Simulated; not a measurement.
# Resistivity of Pd from phonon scattering

Palladium (Pd) in the cubic space group Fm3̄m, a = 3.945 Å. Computed with PBE: phonons by linear response on 6 × 6 × 6 wavevectors and couplings interpolated to a 24 × 24 × 24 mesh, at the computed lattice constants.

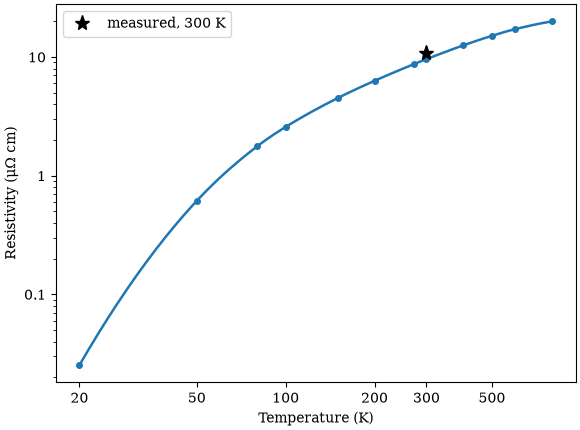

At 300 K scattering by phonons gives 9.60 μΩ cm. The measured resistivity of Pd is 10.8 μΩ cm, so the calculation is 11 % too low. Between 20 and 50 K the resistivity rises as T to the power 3.5: fewer phonons are excited, and those that are scatter electrons through small angles. Between the two finest meshes of electron states the value at 300 K still changes by 8 %. Impurities, defects and surfaces, which add to the resistivity of a real sample, are left out.

Measured cost: 13 min on 4 threads of Arm Neoverse V2, shared host (DFPT phonons and electron-phonon coupling, PBE, Pd, 1 atom, k-mesh 18×18×18, cutoff 420 eV, q-mesh 6×6×6, dense mesh 24×24×24).
